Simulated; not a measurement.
Single-point calculation, with input and output: Zr$_{9}$TiO$_{20}$ (charge +1) (part 1 of 2)

- system: Zr$_{9}$TiO$_{20}$ (defect cell, 30 atoms in the cell, total charge +1)
- method: DFT, PBE, plane waves, PAW, spin-polarised

The structure derives from a Materials Project entry.

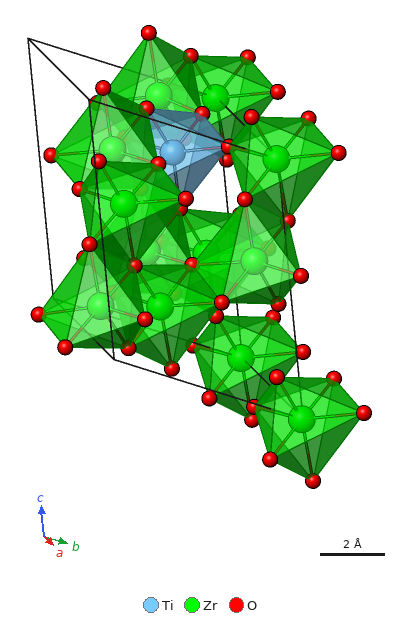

The structure (polyhedral view of the cell of the calculation, seen slightly off an axis; polyhedra are completed across the faces of the cell). An atom can appear more than once, as a periodic image.

Input
```yaml
crystal:
  lattice:
    - [-2.0155992981, -6.0467978943, -5.3802048056]
    - [6.0467978943, -2.0155992981, 5.3802048056]
    - [-6.0467978943, 2.0155992981, 5.3802048056]
  atoms:
    - { symbol: Ti, position: [0.4047031993, 0.6088399917, 0.7958978148], spin: 0.5 }
    - { symbol: Zr, position: [0.1999650161, 0.8004995808, 0.4023216036], spin: 1.0 }
    - { symbol: Zr, position: [-0.0037549127, -0.0058305745, -0.002726468], spin: -0.5 }
    - { symbol: Zr, position: [0.5954723233, 0.4007127752, 0.2007430052], spin: 0.5 }
    - { symbol: Zr, position: [0.798694626, 0.1965855373, 0.596437219], spin: -2.0 }
    - { symbol: Zr, position: [0.4990573977, 0.2528922941, 0.745785479], spin: -2.0 }
    - { symbol: Zr, position: [0.2967217574, 0.4469828562, 0.352863841], spin: 0.5 }
    - { symbol: Zr, position: [0.1058579911, 0.6519802858, 0.953017046], spin: 0.5 }
    - { symbol: Zr, position: [0.6934321275, 0.0464829153, 0.1442805963], spin: -2.0 }
    - { symbol: Zr, position: [0.8977289592, 0.8486243516, 0.5483504631], spin: 1.0 }
    - { symbol: O, position: [0.4051424046, 0.4129677507, 0.6113134029], spin: 2.0 }
    - { symbol: O, position: [0.2049980793, 0.6010544128, 0.2060918065], spin: -1.0 }
    - { symbol: O, position: [0.0030234895, 0.7979929993, 0.7987352977], spin: 1.0 }
    - { symbol: O, position: [0.5965268247, 0.205628563, 0.9960365918], spin: -2.0 }
    - { symbol: O, position: [0.7872946927, 0.9905270085, 0.390563134], spin: 4.0 }
    - { symbol: O, position: [0.8064792815, 0.4031256932, 0.7978286115], spin: -2.0 }
    - { symbol: O, position: [0.5981169511, 0.5976241251, 0.406057372], spin: -2.0 }
    - { symbol: O, position: [0.3957670011, 0.7929853452, -0.0162584155], spin: 1.0 }
    - { symbol: O, position: [-0.0070616553, 0.1924471434, 0.197385667], spin: -1.0 }
    - { symbol: O, position: [0.1988340326, 0.0054344841, 0.5983637246], spin: -1.0 }
    - { symbol: O, position: [0.4884168343, 0.4638264503, 0.9511779375], spin: 4.0 }
    - { symbol: O, position: [0.296231668, 0.6510795016, 0.5633797876], spin: 1.0 }
    - { symbol: O, position: [0.1020958861, 0.8489175842, 0.1504802475], spin: -2.0 }
    - { symbol: O, position: [0.7004463076, 0.2515489426, 0.3486918034], spin: -2.0 }
    - { symbol: O, position: [0.9008037021, 0.051387336, 0.7506852939], spin: 2.0 }
    - { symbol: O, position: [0.5002570144, 0.0517703111, 0.549950371], spin: -0.5 }
    - { symbol: O, position: [0.2958270919, 0.2471129191, 0.1489665544], spin: 2.0 }
    - { symbol: O, position: [0.1156068616, 0.4424307007, 0.7466787577], spin: -1.0 }
    - { symbol: O, position: [0.6873037578, 0.8331052765, 0.9356040844], spin: -4.0 }
    - { symbol: O, position: [0.8957124227, 0.6493860929, 0.3436137076], spin: -2.0 }
  host:
    lattice:
      - [-2.0155992981, 2.0155992981, 5.3802048056]
      - [2.0155992981, -2.0155992981, 5.3802048056]
      - [2.0155992981, 2.0155992981, -5.3802048056]
    atoms:
      - { symbol: Zr, position: [0.0, 0.0, 0.0] }
      - { symbol: Zr, position: [0.75, 0.25, 0.5] }
      - { symbol: O, position: [0.7988187034, 0.7988187034, 0.0] }
      - { symbol: O, position: [0.2011812966, 0.2011812966, 0.0] }
      - { symbol: O, position: [0.9511812966, 0.4511812966, 0.5] }
      - { symbol: O, position: [0.5488187034, 0.0488187034, 0.5] }
total_charge: 1
basis:
  ecutwfc: 420
  xc_grid: 2
kpoints:
  mp_grid: { grid: [1, 1, 1], shift: [0.5, 0.5, 0.5] }
hamiltonian:
  xc: pbe
scf:
  occupations: { method: gaussian, width: 0.01 }
output:
  forces: true
  eigenvalues: true
magnetization:
  spin_polarized: true
```

Launch command:
```bash
dft run input.yaml --threads 4 --pin off --max-ram 10240MiB --backend cpu --events-out ev --progress --plain --runs-dir out
```

Output
```
Warning: where an SCF of this run starts from atoms to list the orders of its open shells, O (sites 14, 20, from 0) starts with 2.00 μB on its 2p shell, in the place of the 4.00 μB that the deck gives it: its open shells can hold no more by Hund's first rule. To start from spheres of the given moment, type scf.initial_density.shell_occupations: []
Warning: where an SCF of this run starts from atoms to list the orders of its open shells, O (site 28, from 0) starts with -2.00 μB on its 2p shell, in the place of the -4.00 μB that the deck gives it: its open shells can hold no more by Hund's first rule. To start from spheres of the given moment, type scf.initial_density.shell_occupations: []
Engine: dft, x86_64-unknown-linux-gnu
Pseudopotentials: kind: paw
Pseudopotential: Ti, paw, valence charge 12, recommended cutoff 420 eV (normal), Ti.paw
Pseudopotential: Zr, paw, valence charge 12, recommended cutoff 420 eV (normal), Zr.paw
Pseudopotential: O, paw, valence charge 6, recommended cutoff 420 eV (normal), O.paw
Functional definition: PBE
  parameter kappa = 0.804
  parameter beta = 0.06672455060314922
  exchange = pbe_x(kappa = kappa, mu = beta*pi^2/3)
  correlation = pbe_c(beta = beta)
Crystal: 30 atoms, lattice volume = 437.157 Å³
Basis set: ecut = 420 eV, 8469 PW (Γ), exchange–correlation on 120×120×120 points (8 copies of the dense FFT grid, shifted against one another)
Bands: 174, of which v1, the nominal top of the filled ones, is band 120 counted from 1 (119 counted from 0)
Symmetry: 1 space group operations
Space group: P1 (ITA 1), of the structure as read, at distance tolerance 7.6e-5 Å
Magnetic group: BNS 1.1 (UNI 1), of the structure as read, at distance tolerance 7.6e-5 Å
k-points: 1
Non-local potential: Ti, projectors of the file, l = 0: 3, l = 1: 2, l = 2: 3, l = 3: 1
Non-local potential: Zr, projectors of the file, l = 0: 3, l = 1: 2, l = 2: 2, l = 3: 2
Non-local potential: O, projectors of the file, l = 0: 2, l = 1: 2, l = 2: 1
PAW form: soft (Blöchl's): semilocal exchange-correlation on the pseudo side does not see the compensation charge
PAW one-centre angular grid: Ti, 590 points (default); XC on 64 Gauss nodes
PAW one-centre angular grid: Zr, 590 points (default); XC on 64 Gauss nodes
PAW one-centre angular grid: O, 110 points (default); XC on 64 Gauss nodes
Initial density: superposition of atomic densities (chi_scale 0.1, normalization cell, long waves kept (reshape's long-wave potential 0.09 eV rms))
Starting moments: Σ|m| = 48 μB on 30 of 30 sites
Initial wavefunctions: pseudopotential atomic-orbital guess
Functional: x = pbe(κ = 0.804, μ = 0.2195149727645171), c = pbe(β = 0.06672455060314922)
SCF iter   1: F=—  HF=-51535.570249 eV  |F-HF|=—  |Δ(HF+E_count)|=         —  Δρ=1.04e-1 (↑1.04e-1 ↓1.04e-1)  dr2=1.96e1  dr2_m=3.98e1  M=0.262 μB ∫|m|=4.131 μB  β_m=0.30  ethr=3.10e-3  ⟨swp⟩=5.0  Hψ=1236  notcnv=0  defer=43
Mixer restart at iter 1: flushing history
preconditioner: auto → Kerker (q_TF=auto, 2.467 Å⁻¹)  [metal: Δε(μ)=0.005 eV  Ē_g=11.416 eV  σ=0.010 eV  W_gap=0.26  n_scr=104 (ndim 8)  ℏωp=22.4 eV  f_vac=0.000  D(μ)=106.71/eV (n_scr^D=2162)]
spin=Collinear: Kerker preconditioning applied to the charge; magnetization (m = ρ↑ − ρ↓) channel mixes plain (no charge-response kernel on spin).
SCF iter   2: F=—  HF=-51540.829886 eV  |F-HF|=—  |Δ(HF+E_count)|=         —  Δρ=7.72e-2 (↑7.72e-2 ↓7.52e-2)  dr2=1.09e1  dr2_m=2.17e1  M=1.000 μB ∫|m|=3.472 μB  β_m=0.30  ethr=3.10e-3  ⟨swp⟩=2.0  Hψ=410  notcnv=0  defer=100
Mixer restart at iter 2: flushing history
preconditioner: auto → Resta (q_TF=auto, 2.467 Å⁻¹)  ε∞=4.7  [insulator: Δε(μ)=0.137 eV  Ē_g=11.578 eV  σ=0.010 eV  W_gap=1.00  n_scr=104 (ndim 8)  ℏωp=22.4 eV  f_vac=0.000  D(μ)=0.00/eV (n_scr^D=0)  ε∞_Penn≈4.7]
spin=Collinear: Resta preconditioning applied to the charge; magnetization (m = ρ↑ − ρ↓) channel mixes plain (no charge-response kernel on spin).
SCF iter   3: F=—  HF=-51547.115349 eV  |F-HF|=—  |Δ(HF+E_count)|=    6.29e0  Δρ=5.71e-2 (↑5.71e-2 ↓5.46e-2)  dr2=6.19e0  dr2_m=1.16e1  M=1.000 μB ∫|m|=2.880 μB  β_m=0.65  ethr=3.10e-3  ⟨swp⟩=2.0  Hψ=384  notcnv=0  defer=100
SCF iter   4: F=—  HF=-51560.760863 eV  |F-HF|=—  |Δ(HF+E_count)|=    1.36e1  Δρ=9.22e-3 (↑8.37e-3 ↓9.22e-3)  dr2=6.08e-1  dr2_m=7.82e-2  M=1.000 μB ∫|m|=1.342 μB  β_m=0.69  ethr=2.59e-3  ⟨swp⟩=2.0  Hψ=543  notcnv=0  defer=100
SCF iter   5: F=—  HF=-51560.822985 eV  |F-HF|=—  |Δ(HF+E_count)|=   6.21e-2  Δρ=3.20e-3 (↑2.83e-3 ↓3.20e-3)  dr2=1.36e-1  dr2_m=8.23e-3  M=1.000 μB ∫|m|=1.229 μB  β_m=0.85  ethr=2.54e-4  ⟨swp⟩=2.5  Hψ=463  notcnv=0  defer=101
SCF iter   6: F=—  HF=-51560.899878 eV  |F-HF|=—  |Δ(HF+E_count)|=   7.69e-2  Δρ=9.38e-4 (↑8.31e-4 ↓9.38e-4)  dr2=1.28e-2  dr2_m=5.79e-4  M=1.000 μB ∫|m|=1.209 μB  β_m=0.92  ethr=5.69e-5  ⟨swp⟩=2.0  Hψ=502  notcnv=0  defer=101
SCF iter   7: F=—  HF=-51560.918719 eV  |F-HF|=—  |Δ(HF+E_count)|=   1.88e-2  Δρ=3.79e-4 (↑3.19e-4 ↓3.79e-4)  dr2=2.06e-3  dr2_m=1.39e-4  M=1.000 μB ∫|m|=1.207 μB  β_m=0.96  ethr=5.35e-6  ⟨swp⟩=2.0  Hψ=503  notcnv=0  defer=101
SCF iter   8: F=—  HF=-51560.920468 eV  |F-HF|=—  |Δ(HF+E_count)|=   1.75e-3  Δρ=2.20e-4 (↑2.12e-4 ↓2.20e-4)  dr2=5.20e-4  dr2_m=1.26e-5  M=1.000 μB ∫|m|=1.206 μB  β_m=0.86  ethr=8.62e-7  ⟨swp⟩=2.0  Hψ=515  notcnv=0  defer=101
SCF iter   9: F=—  HF=-51560.920680 eV  |F-HF|=—  |Δ(HF+E_count)|=   2.13e-4  Δρ=1.49e-4 (↑4.67e-5 ↓1.49e-4)  dr2=9.45e-5  dr2_m=2.69e-5  M=1.000 μB ∫|m|=1.207 μB  β_m=0.93  ethr=2.17e-7  ⟨swp⟩=2.0  Hψ=514  notcnv=0  defer=101
SCF iter  10: F=—  HF=-51560.920701 eV  |F-HF|=—  |Δ(HF+E_count)|=   2.09e-5  Δρ=3.45e-5 (↑3.45e-5 ↓3.16e-5)  dr2=1.05e-5  dr2_m=1.32e-6  M=1.000 μB ∫|m|=1.207 μB  β_m=0.97  ethr=3.96e-8  ⟨swp⟩=2.0  Hψ=493  notcnv=0  defer=101
SCF iter  11: F=—  HF=-51560.920709 eV  |F-HF|=—  |Δ(HF+E_count)|=   8.08e-6  Δρ=1.33e-5 (↑1.33e-5 ↓1.26e-5)  dr2=2.28e-6  dr2_m=1.67e-8  M=1.000 μB ∫|m|=1.207 μB  β_m=0.89  ethr=4.41e-9  ⟨swp⟩=2.0  Hψ=567  notcnv=0  defer=101
SCF iter  12: F=—  HF=-51560.920710 eV  |F-HF|=—  |Δ(HF+E_count)|=   5.81e-7  Δρ=1.27e-5 (↑2.88e-6 ↓1.27e-5)  dr2=7.51e-7  dr2_m=1.62e-7  M=1.000 μB ∫|m|=1.207 μB  β_m=0.95  ethr=9.56e-10  ⟨swp⟩=2.0  Hψ=587  notcnv=0  defer=101
SCF iter  13: F=—  HF=-51560.920710 eV  |F-HF|=—  |Δ(HF+E_count)|=   3.09e-7  Δρ=1.46e-6 (↑1.36e-6 ↓1.46e-6)  dr2=2.89e-8  dr2_m=1.79e-9  M=1.000 μB ∫|m|=1.207 μB  β_m=0.97  ethr=3.14e-10  ⟨swp⟩=2.0  Hψ=494  notcnv=0  defer=101
SCF iter  14: F=-51560.920710 eV  HF=-51560.920710 eV  |F-HF|=4.58e-9  |Δ(HF+E_count)|=   1.54e-8  Δρ=1.05e-6 (↑5.92e-7 ↓1.05e-6)  dr2=1.00e-8  dr2_m=7.74e-10  M=1.000 μB ∫|m|=1.207 μB  ethr=1.21e-11  ⟨swp⟩=9.0  Hψ=1805  notcnv=0
SCF 1 converged in 14 iterations: F = -51560.920710 eV  dr2 = 1.00e-8
  greatest PAW one-centre occupation: 0.999 electrons in one spin orbital (limit 2), on the Ti atom at site 0 (counted from 0), in its partial waves of l = 0
```

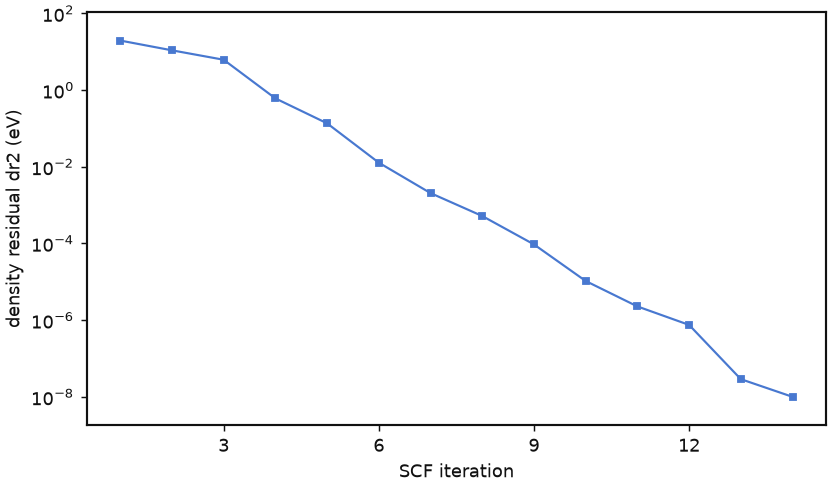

Convergence of the self-consistent field: density residual dr2 against the SCF iteration. The residual falls at every step.

```
SCF converged after 14 iterations
Magnetization: 1.0000 μB (120.0000 up, 119.0000 down)
Absolute magnetization: 1.2079 μB (∫|ρ↑−ρ↓|, with the PAW one-centre terms)
Spin contamination: 0.0061 ħ² per cell (⟨S²⟩ above its minimum at these occupations)
```

The run behind this (30 atoms in its input) took 5.2 s (wall time) on 4 threads of Intel Xeon 6975P-C (Granite Rapids), with a peak memory of 1.1 GiB. The machine was shared, and the program was a development build.
